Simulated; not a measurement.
# SnO2 (P4_2/mnm): Ga_Sn, q = +1, part 2 of 2

Aim: the structure, spin and electronic states of Ga_Sn in SnO2 (P4_2/mnm) with charge +1. The model is a cell of 72 host atoms with 1 Sn taken out and 1 Ga put in.

Plane-wave PAW DFT, r2SCAN; relaxation and single points of a defect supercell at fixed charge in a uniform background.

So far: The starting structure; Geometry, r2SCAN.

## Step 2: Geometry, r2SCAN (continued)

Level of this step: plane-wave PAW DFT, r2SCAN; relaxation of all atoms of a defect supercell at fixed charge in a uniform background; PAW set soft_1.

Relaxation path:

| step | energy less that of the first step (eV) | largest force component (eV/Å) |
| --- | --- | --- |
| 1 | 0.0000 | 1.9395 |
| 2 | -1.3388 | 0.6769 |
| 3 | -1.5795 | 0.1117 |
| 4 | -1.5845 | 0.0279 |
| 5 | -1.5850 | 0.0284 |
| 6 | -1.5852 | 0.0044 |

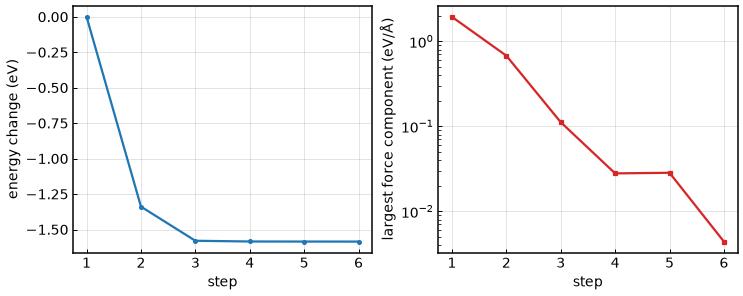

Energy and largest force along the relaxation.

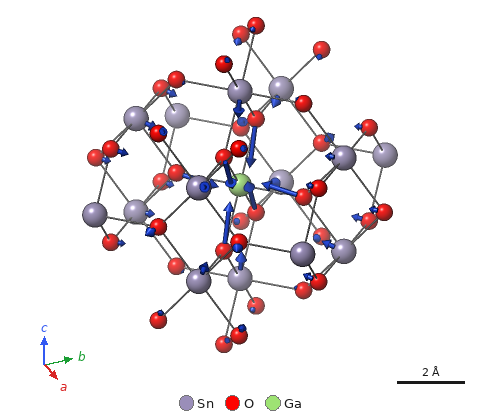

Displacements in the relaxation from the typed sites near the centre, exaggerated, the mean shift taken out; the longest in the cell stands for 0.06 Å.

The atoms that moved most (Å, from the sites as typed, ahead of the random displacement, the mean shift of all atoms taken out):

| atom | dx | dy | dz | length |
| --- | --- | --- | --- | --- |
| O45 | -0.020 | 0.017 | 0.059 | 0.065 |
| O51 | -0.017 | 0.020 | -0.059 | 0.065 |
| O34 | 0.020 | -0.017 | -0.059 | 0.064 |
| O28 | 0.018 | -0.019 | 0.059 | 0.064 |
| O18 | 0.041 | 0.041 | -0.009 | 0.059 |
| O71 | -0.041 | -0.041 | 0.009 | 0.059 |
| Sn62 | 0.001 | 0.002 | 0.031 | 0.032 |
| Sn56 | -0.001 | -0.001 | -0.031 | 0.031 |

The largest force component ends at 0.0044 eV/Å, within the tolerance of 0.02 eV/Å. The energy fell by 1.59 eV, counted from the randomly displaced start.

Neighbours of Ga68 at the end:

```
atom  distance (Å)
 O71         2.000
 O18         2.001
 O28         2.002
 O34         2.003
 O45         2.003
 O51         2.004
Sn62         3.169
Sn56         3.170
```

## Step 3: Single point

Defect states can disperse in a cell of this size, so the energy is taken again at a 2×2×2 shifted mesh, on the relaxed structure. This run also reports how far each state near the gap is spread, and the spin density at the nuclei.

The sampling is now a 2×2×2 shifted mesh.

qp1_M2.point/input.yaml reads:

```yaml
crystal:
  checkpoint: "../qp1_M2.relax.run"
  host: checkpoint
total_charge: 1
basis:
  ecutwfc: 500
  xc_grid: 2
hamiltonian:
  xc: r2scan
  pseudopotentials: { kind: paw, paw: { folder: soft_1 } }
kpoints:
  mp_grid: { grid: [2, 2, 2], shift: [0.5, 0.5, 0.5] }
magnetization:
  spin_polarized: true
  initial_magnetization: 2
  spin_locking: { lock_magnetization: hard }
scf:
  occupations: { method: fermi_dirac, width: 0.01 }
  max_iter: 80
output:
  forces: true
  eigenvalues: true
  charged_corrections:
    epsilon: [4.6, 4.6, 4.91]
    static_epsilon: [13.48, 13.48, 10.42]
    defect_position: [0.5, 0.5, 0.666667]
  eigenstates: { localisation: true }
  populations: true
  efg: {}
checkpoint:
  read: "../qp1_M2.relax.run"
  write: "../qp1_M2.point.run"
  compress: false
  write_wavefunctions: false
  write_every: 100000
```

The run is started by

```bash
> dft run input.yaml --threads 8 --pin off --max-ram 15073MiB --backend cpu --events-out ev --progress --plain --runs-dir out
```

Numbers of over 12 decimals in the logs are rounded to 6 here.

What it wrote:

```text
[...]
crystal.checkpoint: the structure is that of <dir>, a `relax` run, at its step 6: its result, under r2scan at a charge of 1 e; 72 atoms read, 0 with a starting moment; crystal.structure_sha256 for this input is
Sn: output.efg is read without spin–orbit coupling, which moves field gradients at and beside such atoms by some per cent and up to a factor of two; PAW files take it under magnetization.noncollinear and magnetization.spin_orbit
[...]
Crystal: 72 atoms, lattice volume = 869.415 Å³
Basis set: ecut = 500 eV, 22119 PW (Γ), exchange–correlation on 144×144×144 points (8 copies of the dense FFT grid, shifted against one another)
Bands: 384, of which v1, the nominal top of the filled ones, is band 311 counted from 1 (310 counted from 0)
Symmetry: 1 space group operations
[...]
k-points: 4 of 8 (time reversal used)
[...]
Stability of the state it starts from, as read at its close in the collinear treatment: not read, because the mixer in use, unlike msr1, does not test its closes by its own steps (another_mixer); its run was given moments
Starting moments: Σ|m| = 2 μB on 72 of 72 sites; this step starts from the density that it was given
[...]
SCF iter  13: F=-169988.879263 eV  HF=-169988.879263 eV  |F-HF|=5.30e-9  |Δ(HF+E_count)|=   1.45e-8  Δρ=8.74e-7 (↑7.65e-7 ↓8.74e-7)  dr2=1.37e-8  dr2_τ=2.36e-10  dr2_m=4.69e-10  M=2.000 μB ∫|m|=2.327 μB  ethr=1.00e-11  ⟨swp⟩=3.0  Hψ=6328  notcnv=0
SCF 1 converged in 13 iterations: F = -169988.879263 eV  dr2 = 1.37e-8
[...]
this state was not tested for a lower state beside it, because the mixer in use, unlike msr1, does not test its closes by its own steps (another_mixer; see scf.mixing.algorithm and scf.lower_state_search)
SCF converged after 13 iterations
Magnetization: 2.0000 μB (312.0000 up, 310.0000 down)
Absolute magnetization: 2.3278 μB (∫|ρ↑−ρ↓|, with the PAW one-centre terms)
[...]
Per-site moments (μB) at R_I (Å): [(-0.00087416, 0.848999), (-0.000926456, 0.850037), (0.021123, 0.849035), [... 69 left out ...]
Free energy (F): -169988.879263 eV
[...]
Internal energy: -169988.878604 eV  (E = F + TS)
E sigma→0 (E₀):  -169988.878934 eV
Entropy (-TS):   -0.000659 eV (-0.009 meV/atom)
Fermi energy:    8.464777 (↑ 10.040936, ↓ 8.405535) eV
[...]
--- Forces (eV/Å), atoms counted from 1 ---
  atom   1  Sn     0.00483645     0.00542236     0.06643239
  atom   2  Sn    -0.01958120    -0.02224656     0.02770067
  [... 15 atoms left out ...]
  atom  18  O      0.01104459     0.01194628     0.07851036
  [... 9 atoms left out ...]
  atom  28  O     -0.01235796     0.03610420     0.00570257
  [... 5 atoms left out ...]
  atom  34  O     -0.03643824     0.01201939    -0.00523286
  atom  35  O      0.01928772     0.02003844     0.00308401
  [... 9 atoms left out ...]
  atom  45  O      0.03647567    -0.01019045     0.00335243
  [... 5 atoms left out ...]
  atom  51  O      0.00996791    -0.03520390    -0.00644085
  [... 4 atoms left out ...]
  atom  56  Sn     0.04838274     0.04952879     0.03583921
  [... 5 atoms left out ...]
  atom  62  Sn    -0.04527108    -0.05179172    -0.03875589
  [... 5 atoms left out ...]
  atom  68  Ga     0.00274880    -0.00461371     0.00366961
  [... 2 atoms left out ...]
  atom  71  O     -0.01199903    -0.01049237    -0.07928095
  [... 1 atom left out ...]
  max |Σ_I F_I| component: 9.61e-4 eV/Å
--- PAW observables at the nuclei: V_zz in 10²¹ V/m², potentials from the cell's mean, atoms counted from 1 ---
  [... 34 lines on atoms farther from the defect left out ...]
  atom  18  O  V_zz =    -3.331102   η = 0.0246   by run symmetry: allowed
            electrostatic potential = -626.477935 V   contact ρ = 2156.820774 e/Å³   contact ρ_s (e/Å³): all electrons +0.191725, valence +0.544885
  [... 18 lines on atoms farther from the defect left out ...]
  atom  28  O  V_zz =    -5.568726   η = 0.4257   by run symmetry: allowed
[...]
atom  34  O  V_zz =    -5.519508   η = 0.4293   by run symmetry: allowed
[...]
atom  35  O  V_zz =    -9.829456   η = 0.1450   by run symmetry: allowed
[...]
atom  45  O  V_zz =    -5.457312   η = 0.4371   by run symmetry: allowed
[...]
atom  51  O  V_zz =    -5.450249   η = 0.4383   by run symmetry: allowed
[...]
atom  56  Sn V_zz =    +6.399046   η = 0.5702   by run symmetry: allowed
[...]
atom  62  Sn V_zz =    +6.400307   η = 0.5699   by run symmetry: allowed
[...]
atom  68  Ga V_zz =    -1.975205   η = 0.9916   by run symmetry: allowed
[...]
atom  71  O  V_zz =    -3.446535   η = 0.0238   by run symmetry: allowed
[...]
F Makov-Payne    = n/a  (the rows are of the electrons' constant alone; dft place-levels tells what screens the charge)
[...]
--- Band table (eV; the first three rows and the last of 8) ---
[...]
[... further k-points left out ...]
--- Löwdin populations: 72 sites ---
  site symbol       q [e]    m [muB]
     0     Sn     12.1320    -0.0047
     1     Sn     12.1354    -0.0051
  [... 15 atoms left out ...]
    17      O      6.7240     0.2247
  [... 9 atoms left out ...]
    27      O      6.7621     0.1500
  [... 5 atoms left out ...]
    33      O      6.7615     0.1516
    34      O      6.8454     0.0255
  [... 9 atoms left out ...]
    44      O      6.7607     0.1535
  [... 5 atoms left out ...]
    50      O      6.7607     0.1537
  [... 4 atoms left out ...]
    55     Sn     12.1320    -0.0110
  [... 5 atoms left out ...]
    61     Sn     12.1320    -0.0110
  [... 5 atoms left out ...]
    67     Ga     11.9023    -0.0240
  [... 2 atoms left out ...]
    70      O      6.7255     0.2211
  [... 1 atom left out ...]
  spilling = 0.004840 (of n_electrons = 622.000000)
```

It took 3.8 min on 8 threads of Arm Neoverse V2, shared host; peak memory 11 GiB; 30 min of CPU time.

Under r2SCAN at a 2×2×2 shifted mesh the largest force component on this structure is 0.08 eV/Å.

From eigenstates.tsv, first k-point; energies on the run's zero. The participation number counts the atoms that a state is spread over, of 72; bands count from 0.

```
spin  band  energy (eV)  occupation  participation  largest share on  share
down   304        8.166        1.00           38.4               O66   0.04
down   305        8.180        1.00           32.2               O18   0.07
down   306        8.236        1.00           27.3               O28   0.07
down   307        8.252        1.00           33.2               O18   0.07
down   308        8.326        1.00           24.9               O51   0.07
down   309        8.342        1.00           29.7               O71   0.07
down   310        8.468        0.00           21.3               O18   0.12
down   311        8.729        0.00           20.9               O18   0.10
down   312       11.641        0.00           69.2              Sn19   0.02
down   313       13.139        0.00           47.3              Sn20   0.04
down   314       13.187        0.00           46.4              Sn14   0.05
  up   306        8.066        1.00           36.6               O46   0.05
  up   307        8.067        1.00           39.2               O24   0.04
  up   308        8.133        1.00           33.5               O11   0.06
  up   309        8.156        1.00           34.5               O54   0.05
  up   310        8.168        1.00           42.2               O39   0.04
  up   311        8.476        1.00           47.7               O39   0.03
  up   312       11.605        0.00           69.0               Sn1   0.02
  up   313       13.103        0.00           47.3              Sn20   0.04
  up   314       13.149        0.00           46.3              Sn14   0.05
  up   315       13.359        0.00           65.3               Sn7   0.03
  up   316       13.845        0.00           59.9              Sn55   0.03
```

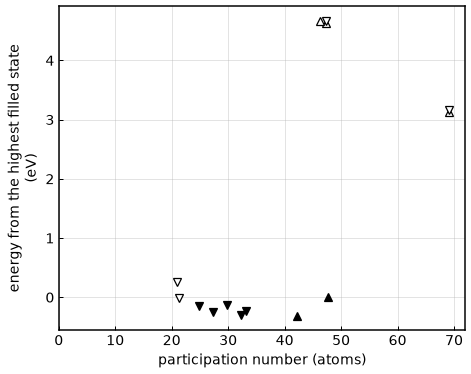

States next to the filling edge at the first k-point: energy against spread. Filled marks are occupied, open marks empty; triangles up and down are the spins.

Under r2SCAN at the first k-point of a 2×2×2 shifted mesh, the highest filled state is spin up, spread over 48 of 72 atoms, and the lowest empty one, 0.01 eV below it, is spin down, spread over 21 of 72 atoms.

Löwdin populations of the atoms near the centre, and their excess over far atoms of the same element, which can also hold differences between inequivalent host sites (the log counts sites from 0):

| atom | distance from the centre (Å) | electrons | excess |
| --- | --- | --- | --- |
| Ga68 | 0.01 | 11.902 | - |
| O18 | 2.00 | 6.724 | -0.122 |
| O28 | 2.00 | 6.762 | -0.084 |
| O45 | 2.00 | 6.761 | -0.085 |
| O71 | 2.00 | 6.725 | -0.120 |
| O34 | 2.01 | 6.761 | -0.084 |
| O51 | 2.01 | 6.761 | -0.085 |
| Sn62 | 3.16 | 12.132 | -0.001 |

The largest moments in the atoms' spheres: O18 0.19, O71 0.19, O51 0.13, O45 0.13, O34 0.13, O28 0.13 μB.

Isotropic hyperfine couplings from the contact spin densities (Fermi contact term with core polarisation, no dipolar part), the largest:

```
atom  isotope  distance from the centre (Å)  contact spin density (e/Å³)  A (MHz)
Sn56    119Sn                          3.17                       -0.553     68.7
Sn62    119Sn                          3.16                       -0.551     68.4
 Sn7    119Sn                          3.71                       -0.490     60.8
Sn67    119Sn                          3.72                       -0.486     60.3
Sn13    119Sn                          3.70                       -0.483     60.0
Sn61    119Sn                          3.70                       -0.480     59.6
Sn49    119Sn                          3.71                       -0.408     50.7
Sn43    119Sn                          3.70                       -0.408     50.7
Sn31    119Sn                          3.70                       -0.406     50.4
Sn25    119Sn                          3.70                       -0.404     50.2
```

From the caveats of place-levels on the r2SCAN run of this state at a 2×2×2 shifted mesh, each cut to its opening words:

- charge +1 (2 μB): it parts from the run at its places by a charge that spreads by about 3.2 Å along one vector (1.7 Å or more is wide), by its potential at epsilon [4.6, 4.6, [...]
- charge +1 (2 μB): its moments are held at its close (magnetization.spin_locking), by a field of 0.011 eV a Bohr magneton, and its energy and levels are of the state that this [...]
- charge +1 (2 μB): flagged: stability check not made

## Step 4: Results

```
charge                                                                 : +1
total moment                                                           : 2.00 μB, locked in the input
energy over the lowest state of this charge, uncorrected               : 0.11 eV
energy gained in the first finished relaxation of this state as set up : 1.59 eV, from the randomly displaced start
largest displacement from the ideal sites                              : 0.06 Å
neighbours of Ga68                                                     : O 2.00, O 2.00, O 2.00, O 2.00, O 2.00, O 2.00 Å
move of Ga68 off its site                                              : 0.00 Å
highest filled state at the first k-point                              : spin up, spread over 48 of 72 atoms
lowest empty state at the first k-point                                : 0.01 eV below it, spin down, spread over 21 of 72 atoms
largest moment in an atom's sphere                                     : 0.19 μB on O18; 1 other comes within a tenth of that
```

**Reading.** At charge +1 the cell relaxes by 1.59 eV from its start (a figure that depends in part on that start) in its first finished relaxation; after the last one (r2SCAN) atoms stand up to 0.06 Å from the ideal sites; at the first k-point the highest filled state is spread over 48 of 72 atoms and the lowest empty one lies 0.01 eV below it. place-levels (r2SCAN) holds charge +1 at 0 μB (lowest) and 2 μB (0.13 eV over the lowest), and puts (+1/0) at 0.00 eV (with band filling) above the valence top, with a gap of 1.80 eV. Another run of this charge, with another spin or start, lies 0.11 eV lower under r2SCAN at a 2×2×2 shifted mesh, a margin that sampling or further relaxation can turn. The energy fell by 1.585 eV from the randomly displaced start; against the sites as typed, O45 ends farthest off, by 0.06 Å, once the mean shift is taken out. Under r2SCAN the spin or a carrier reads as spread out; as far as it is, those hyperfine couplings shrink as the cell grows and aren't those of a centre alone. What this leaves open: r2SCAN makes the gap too small and tends to spread out bound carriers; spin–orbit coupling, which can matter with heavy atoms, is left out.

[Logs are printed without paths, hosts, clocks, repeated set-up lines and the standing remarks that a program may print on its own settings, such as how far it seeks lower states.]

[Hosts, paths, dates, database ids (printed as entryN), source tags and the programs' standing remarks are cut or masked in the printed files.]

[A defect's name tells the site on which it was built; relaxed atoms can leave that site.]

[For some hosts the program warned that the k-mesh of the response run may be too coarse for force constants and the static dielectric constant; such warnings are not shown here.]
